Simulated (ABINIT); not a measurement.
**Run report: Mn$_{2}$Ge, phonon calculation (part 1 of 4)**

Mn$_{2}$Ge (F-43m, 3 atoms in the cell), computed with Kohn-Sham DFT of a periodic cell, LDA, PseudoDojo NC SR LDA v0.4.1 standard, spin-polarised (ABINIT 10.8.3).

The structure derives from a Materials Project entry.

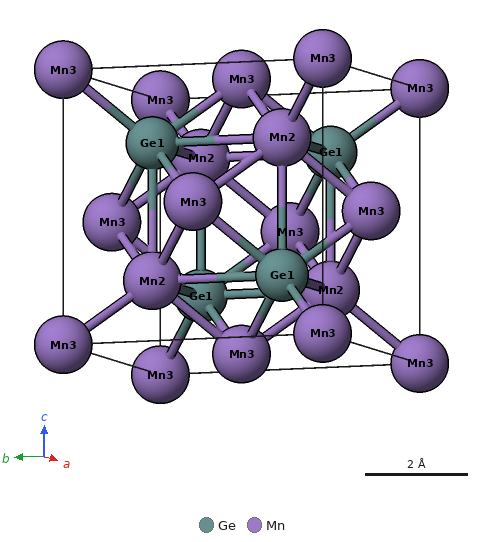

**Figure 1.** The structure as given in the input (ball-and-stick view of the cell 4 times as large as that of the calculation, set on its symmetry axes, seen at an oblique angle; atoms are numbered from 1 in the order of the input). Near neighbours in the crystal (not all of them lie inside the picture): Ge has 10 Mn at 2.37 to 2.73 Å; Mn has 6 Ge at 2.73 Å and 4 Mn at 2.37 Å; Mn has 4 Ge at 2.37 Å and 4 Mn at 2.37 Å.

**Input file**
```
# Datasets
ndtset 2

# Pseudopotentials
pp_dirpath "./"
pseudos "Ge.upf, Mn.upf"

# Structure
acell 3*1.0
rprim
     0.0000000000     5.1607645676     5.1607645676
     5.1607645676     0.0000000000     5.1607645676
     5.1607645676     5.1607645676     0.0000000000
ntypat 2
znucl 32 25
natom 3
typat 1 2 2
xred
            3/4            3/4            3/4
            1/4            1/4            1/4
            0.0            0.0            0.0

# Plane-wave basis
ecut 1251.723767 eV

# k points
ngkpt 8 8 8
nshiftk 1
shiftk 0.0 0.0 0.0

# Exchange and correlation
ixc 7

# Bands and occupations
nband 33
occopt 7
tsmear 0.136 eV

# Spin
nsppol 2
spinat
     0.0000000000     0.0000000000     0.0000000000
     0.0000000000     0.0000000000     4.0000000000
     0.0000000000     0.0000000000     4.0000000000

# SCF cycle
nstep 80

# Output
prteig 0
prtebands 0
prtwf 0
prtden 0
prtpot 0

# Dataset 1: ground state
kptopt1 1
tolvrs1 1.0e-15
prtwf1 1
tolwfr1 1.0e-14
nbdbuf1 4
nline1 6

# Dataset 2: response at q = 0 to atomic displacements
rfphon2 1
rfatpol2 1 3
rfdir2 1 1 1
getwfk2 1
kptopt2 2
nqpt2 1
qpt2 0.0 0.0 0.0
tolvrs2 1.0e-9
```

**File mrgddb.in**
```
merged_DDB
Mn2Ge
2
runo_DS1_DDB
runo_DS2_DDB
```

**File anaddb.abi**
```
ddb_filepath "merged_DDB"
output_file "anaddb.abo"
outdata_prefix "ana"
asr 2
chneut 0
dipdip 0
dieflag 0
enunit 0
eivec 1
nph1l 1
qph1l 0.0 0.0 0.0 1.0
```

Run on 4 threads of Arm Neoverse V1, 24 GiB of memory available, shared host.

Run as:
```bash
mpirun --bind-to none -np 4 abinit run.abi > log 2>&1
mrgddb < mrgddb.in > mrgddb.log 2>&1
anaddb anaddb.abi > anaddb.log 2>&1
```

**Log**
```
.Version 10.8.3 of ABINIT
 DATASET    1 : space group F-4 3 m (#216); Bravais cF (face-center cubic)
================================================================================
 Values of the parameters that define the memory need for DATASET  1.
     intxc =       0    ionmov =       0      iscf =       7    lmnmax =       6
     lnmax =       6     mgfft =      48  mpssoang =       3    mqgrid =    3001
     natom =       3  nloc_mem =       1    nspden =       2   nspinor =       1
    nsppol =       2      nsym =      24    n1xccc =    2501    ntypat =       2
    occopt =       7   xclevel =       1
       mpw =        4128          nfft =      110592          nkpt =          29
================================================================================
================================================================================

 DATASET    2 : space group F-4 3 m (#216); Bravais cF (face-center cubic)
================================================================================
 Values of the parameters that define the memory need for DATASET  2 (RF).
     intxc =       0      iscf =       7    lmnmax =       6     lnmax =       6
     mgfft =      48  mpssoang =       3    mqgrid =    3001     natom =       3
  nloc_mem =       1    nspden =       2   nspinor =       1    nsppol =       2
      nsym =      24    n1xccc =    2501    ntypat =       2    occopt =       7
   xclevel =       1
      nfft =      110592          nkpt =         260
================================================================================
================================================================================

--------------------------------------------------------------------------------
------------- Echo of variables that govern the present computation ------------
--------------------------------------------------------------------------------
 -outvars: echo values of preprocessed input variables --------
            acell      1.0000000000E+00  1.0000000000E+00  1.0000000000E+00 Bohr
              amu      7.26100000E+01  5.49380500E+01
             ecut      4.60000000E+01 Hartree
           getwfk1          0
           getwfk2          1
                       outvar_i_n : Printing only first  50 k-points.
              ixc           7
           jdtset        1    2
                       outvar_i_n : Printing only first  50 k-points.
           kptopt1          1
           kptopt2          2
         kptrlatt        8    0    0      0    8    0      0    0    8
          kptrlen      5.83873859E+01
            natom           3
            nband1         33
            nband2         33
           nbdbuf1          4
           nbdbuf2          2
           ndtset           2
            ngfft          48      48      48
             nkpt1         29
             nkpt2        260
            nline1          6
            nline2          4
             nqpt1          0
             nqpt2          1
           nspden           2
           nsppol           2
            nstep          80
             nsym          24
           ntypat           2
                       prtocc : prtvol=0, do not print more k-points.
                       1.000000  1.000000  1.000000  1.000000  1.000000  1.000000
                       1.000000  1.000000  1.000000  1.000000  1.000000  1.000000
                       1.000000  1.000000  1.000000  1.000000  1.000000  1.000000
                       1.000000  1.000000  1.000000  1.000000  0.000000  0.000000
                       0.000000  0.000000  0.000000  0.000000  0.000000  0.000000
                       0.000000  0.000000  0.000000
                       1.000000  1.000000  1.000000  1.000000  1.000000  1.000000
                       1.000000  1.000000  1.000000  1.000000  1.000000  1.000000
                       1.000000  1.000000  1.000000  1.000000  1.000000  1.000000
                       1.000000  1.000000  1.000000  1.000000  0.000000  0.000000
                       0.000000  0.000000  0.000000  0.000000  0.000000  0.000000
                       0.000000  0.000000  0.000000
                       1.000000  1.000000  1.000000  1.000000  1.000000  1.000000
                       1.000000  1.000000  1.000000  1.000000  1.000000  1.000000
                       1.000000  1.000000  1.000000  1.000000  1.000000  1.000000
                       1.000000  1.000000  1.000000  1.000000  0.000000  0.000000
                       0.000000  0.000000  0.000000  0.000000  0.000000  0.000000
                       0.000000  0.000000  0.000000
                       1.000000  1.000000  1.000000  1.000000  1.000000  1.000000
                       1.000000  1.000000  1.000000  1.000000  1.000000  1.000000
                       1.000000  1.000000  1.000000  1.000000  1.000000  1.000000
                       1.000000  1.000000  1.000000  1.000000  0.000000  0.000000
                       0.000000  0.000000  0.000000  0.000000  0.000000  0.000000
                       0.000000  0.000000  0.000000
                       1.000000  1.000000  1.000000  1.000000  1.000000  1.000000
                       1.000000  1.000000  1.000000  1.000000  1.000000  1.000000
                       1.000000  1.000000  1.000000  1.000000  1.000000  1.000000
                       1.000000  1.000000  1.000000  1.000000  0.000000  0.000000
                       0.000000  0.000000  0.000000  0.000000  0.000000  0.000000
                       0.000000  0.000000  0.000000
                       1.000000  1.000000  1.000000  1.000000  1.000000  1.000000
                       1.000000  1.000000  1.000000  1.000000  1.000000  1.000000
                       1.000000  1.000000  1.000000  1.000000  1.000000  1.000000
                       1.000000  1.000000  1.000000  1.000000  0.000000  0.000000
                       0.000000  0.000000  0.000000  0.000000  0.000000  0.000000
                       0.000000  0.000000  0.000000
                       1.000000  1.000000  1.000000  1.000000  1.000000  1.000000
                       1.000000  1.000000  1.000000  1.000000  1.000000  1.000000
                       1.000000  1.000000  1.000000  1.000000  1.000000  1.000000
                       1.000000  1.000000  1.000000  1.000000  0.000000  0.000000
                       0.000000  0.000000  0.000000  0.000000  0.000000  0.000000
                       0.000000  0.000000  0.000000
                       1.000000  1.000000  1.000000  1.000000  1.000000  1.000000
                       1.000000  1.000000  1.000000  1.000000  1.000000  1.000000
                       1.000000  1.000000  1.000000  1.000000  1.000000  1.000000
                       1.000000  1.000000  1.000000  1.000000  0.000000  0.000000
                       0.000000  0.000000  0.000000  0.000000  0.000000  0.000000
                       0.000000  0.000000  0.000000
                       1.000000  1.000000  1.000000  1.000000  1.000000  1.000000
                       1.000000  1.000000  1.000000  1.000000  1.000000  1.000000
                       1.000000  1.000000  1.000000  1.000000  1.000000  1.000000
                       1.000000  1.000000  1.000000  1.000000  0.000000  0.000000
                       0.000000  0.000000  0.000000  0.000000  0.000000  0.000000
                       0.000000  0.000000  0.000000
                       1.000000  1.000000  1.000000  1.000000  1.000000  1.000000
                       1.000000  1.000000  1.000000  1.000000  1.000000  1.000000
                       1.000000  1.000000  1.000000  1.000000  1.000000  1.000000
                       1.000000  1.000000  1.000000  1.000000  0.000000  0.000000
                       0.000000  0.000000  0.000000  0.000000  0.000000  0.000000
                       0.000000  0.000000  0.000000
                       1.000000  1.000000  1.000000  1.000000  1.000000  1.000000
                       1.000000  1.000000  1.000000  1.000000  1.000000  1.000000
                       1.000000  1.000000  1.000000  1.000000  1.000000  1.000000
                       1.000000  1.000000  1.000000  1.000000  0.000000  0.000000
                       0.000000  0.000000  0.000000  0.000000  0.000000  0.000000
                       0.000000  0.000000  0.000000
                       1.000000  1.000000  1.000000  1.000000  1.000000  1.000000
                       1.000000  1.000000  1.000000  1.000000  1.000000  1.000000
                       1.000000  1.000000  1.000000  1.000000  1.000000  1.000000
                       1.000000  1.000000  1.000000  1.000000  0.000000  0.000000
                       0.000000  0.000000  0.000000  0.000000  0.000000  0.000000
                       0.000000  0.000000  0.000000
                       1.000000  1.000000  1.000000  1.000000  1.000000  1.000000
                       1.000000  1.000000  1.000000  1.000000  1.000000  1.000000
                       1.000000  1.000000  1.000000  1.000000  1.000000  1.000000
                       1.000000  1.000000  1.000000  1.000000  0.000000  0.000000
                       0.000000  0.000000  0.000000  0.000000  0.000000  0.000000
                       0.000000  0.000000  0.000000
                       1.000000  1.000000  1.000000  1.000000  1.000000  1.000000
                       1.000000  1.000000  1.000000  1.000000  1.000000  1.000000
                       1.000000  1.000000  1.000000  1.000000  1.000000  1.000000
                       1.000000  1.000000  1.000000  1.000000  0.000000  0.000000
                       0.000000  0.000000  0.000000  0.000000  0.000000  0.000000
                       0.000000  0.000000  0.000000
                       1.000000  1.000000  1.000000  1.000000  1.000000  1.000000
                       1.000000  1.000000  1.000000  1.000000  1.000000  1.000000
                       1.000000  1.000000  1.000000  1.000000  1.000000  1.000000
                       1.000000  1.000000  1.000000  1.000000  0.000000  0.000000
                       0.000000  0.000000  0.000000  0.000000  0.000000  0.000000
                       0.000000  0.000000  0.000000
                       1.000000  1.000000  1.000000  1.000000  1.000000  1.000000
                       1.000000  1.000000  1.000000  1.000000  1.000000  1.000000
                       1.000000  1.000000  1.000000  1.000000  1.000000  1.000000
                       1.000000  1.000000  1.000000  1.000000  0.000000  0.000000
                       0.000000  0.000000  0.000000  0.000000  0.000000  0.000000
                       0.000000  0.000000  0.000000
                       1.000000  1.000000  1.000000  1.000000  1.000000  1.000000
                       1.000000  1.000000  1.000000  1.000000  1.000000  1.000000
                       1.000000  1.000000  1.000000  1.000000  1.000000  1.000000
                       1.000000  1.000000  1.000000  1.000000  0.000000  0.000000
                       0.000000  0.000000  0.000000  0.000000  0.000000  0.000000
                       0.000000  0.000000  0.000000
                       1.000000  1.000000  1.000000  1.000000  1.000000  1.000000
                       1.000000  1.000000  1.000000  1.000000  1.000000  1.000000
                       1.000000  1.000000  1.000000  1.000000  1.000000  1.000000
                       1.000000  1.000000  1.000000  1.000000  0.000000  0.000000
                       0.000000  0.000000  0.000000  0.000000  0.000000  0.000000
                       0.000000  0.000000  0.000000
                       1.000000  1.000000  1.000000  1.000000  1.000000  1.000000
                       1.000000  1.000000  1.000000  1.000000  1.000000  1.000000
                       1.000000  1.000000  1.000000  1.000000  1.000000  1.000000
                       1.000000  1.000000  1.000000  1.000000  0.000000  0.000000
                       0.000000  0.000000  0.000000  0.000000  0.000000  0.000000
                       0.000000  0.000000  0.000000
                       1.000000  1.000000  1.000000  1.000000  1.000000  1.000000
                       1.000000  1.000000  1.000000  1.000000  1.000000  1.000000
                       1.000000  1.000000  1.000000  1.000000  1.000000  1.000000
                       1.000000  1.000000  1.000000  1.000000  0.000000  0.000000
                       0.000000  0.000000  0.000000  0.000000  0.000000  0.000000
                       0.000000  0.000000  0.000000
                       1.000000  1.000000  1.000000  1.000000  1.000000  1.000000
                       1.000000  1.000000  1.000000  1.000000  1.000000  1.000000
                       1.000000  1.000000  1.000000  1.000000  1.000000  1.000000
                       1.000000  1.000000  1.000000  1.000000  0.000000  0.000000
                       0.000000  0.000000  0.000000  0.000000  0.000000  0.000000
                       0.000000  0.000000  0.000000
                       1.000000  1.000000  1.000000  1.000000  1.000000  1.000000
                       1.000000  1.000000  1.000000  1.000000  1.000000  1.000000
                       1.000000  1.000000  1.000000  1.000000  1.000000  1.000000
                       1.000000  1.000000  1.000000  1.000000  0.000000  0.000000
                       0.000000  0.000000  0.000000  0.000000  0.000000  0.000000
                       0.000000  0.000000  0.000000
                       1.000000  1.000000  1.000000  1.000000  1.000000  1.000000
                       1.000000  1.000000  1.000000  1.000000  1.000000  1.000000
                       1.000000  1.000000  1.000000  1.000000  1.000000  1.000000
                       1.000000  1.000000  1.000000  1.000000  0.000000  0.000000
                       0.000000  0.000000  0.000000  0.000000  0.000000  0.000000
                       0.000000  0.000000  0.000000
                       1.000000  1.000000  1.000000  1.000000  1.000000  1.000000
                       1.000000  1.000000  1.000000  1.000000  1.000000  1.000000
                       1.000000  1.000000  1.000000  1.000000  1.000000  1.000000
                       1.000000  1.000000  1.000000  1.000000  0.000000  0.000000
                       0.000000  0.000000  0.000000  0.000000  0.000000  0.000000
                       0.000000  0.000000  0.000000
                       1.000000  1.000000  1.000000  1.000000  1.000000  1.000000
                       1.000000  1.000000  1.000000  1.000000  1.000000  1.000000
                       1.000000  1.000000  1.000000  1.000000  1.000000  1.000000
                       1.000000  1.000000  1.000000  1.000000  0.000000  0.000000
                       0.000000  0.000000  0.000000  0.000000  0.000000  0.000000
                       0.000000  0.000000  0.000000
                       1.000000  1.000000  1.000000  1.000000  1.000000  1.000000
                       1.000000  1.000000  1.000000  1.000000  1.000000  1.000000
                       1.000000  1.000000  1.000000  1.000000  1.000000  1.000000
                       1.000000  1.000000  1.000000  1.000000  0.000000  0.000000
                       0.000000  0.000000  0.000000  0.000000  0.000000  0.000000
                       0.000000  0.000000  0.000000
                       1.000000  1.000000  1.000000  1.000000  1.000000  1.000000
                       1.000000  1.000000  1.000000  1.000000  1.000000  1.000000
                       1.000000  1.000000  1.000000  1.000000  1.000000  1.000000
                       1.000000  1.000000  1.000000  1.000000  0.000000  0.000000
                       0.000000  0.000000  0.000000  0.000000  0.000000  0.000000
                       0.000000  0.000000  0.000000
                       1.000000  1.000000  1.000000  1.000000  1.000000  1.000000
                       1.000000  1.000000  1.000000  1.000000  1.000000  1.000000
                       1.000000  1.000000  1.000000  1.000000  1.000000  1.000000
                       1.000000  1.000000  1.000000  1.000000  0.000000  0.000000
                       0.000000  0.000000  0.000000  0.000000  0.000000  0.000000
                       0.000000  0.000000  0.000000
                       1.000000  1.000000  1.000000  1.000000  1.000000  1.000000
                       1.000000  1.000000  1.000000  1.000000  1.000000  1.000000
                       1.000000  1.000000  1.000000  1.000000  1.000000  1.000000
                       1.000000  1.000000  1.000000  1.000000  0.000000  0.000000
                       0.000000  0.000000  0.000000  0.000000  0.000000  0.000000
                       0.000000  0.000000  0.000000
                       1.000000  1.000000  1.000000  1.000000  1.000000  1.000000
                       1.000000  1.000000  1.000000  1.000000  1.000000  1.000000
                       1.000000  1.000000  1.000000  1.000000  1.000000  1.000000
                       1.000000  1.000000  1.000000  1.000000  0.000000  0.000000
                       0.000000  0.000000  0.000000  0.000000  0.000000  0.000000
                       0.000000  0.000000  0.000000
                       1.000000  1.000000  1.000000  1.000000  1.000000  1.000000
                       1.000000  1.000000  1.000000  1.000000  1.000000  1.000000
                       1.000000  1.000000  1.000000  1.000000  1.000000  1.000000
                       1.000000  1.000000  1.000000  1.000000  0.000000  0.000000
                       0.000000  0.000000  0.000000  0.000000  0.000000  0.000000
                       0.000000  0.000000  0.000000
                       1.000000  1.000000  1.000000  1.000000  1.000000  1.000000
                       1.000000  1.000000  1.000000  1.000000  1.000000  1.000000
                       1.000000  1.000000  1.000000  1.000000  1.000000  1.000000
                       1.000000  1.000000  1.000000  1.000000  0.000000  0.000000
                       0.000000  0.000000  0.000000  0.000000  0.000000  0.000000
                       0.000000  0.000000  0.000000
                       1.000000  1.000000  1.000000  1.000000  1.000000  1.000000
                       1.000000  1.000000  1.000000  1.000000  1.000000  1.000000
                       1.000000  1.000000  1.000000  1.000000  1.000000  1.000000
                       1.000000  1.000000  1.000000  1.000000  0.000000  0.000000
```

Time and hardware: the LDA phonon run behind this took 59 min of wall time on 4 MPI ranks of Arm Neoverse V1. The machine was shared with other jobs.
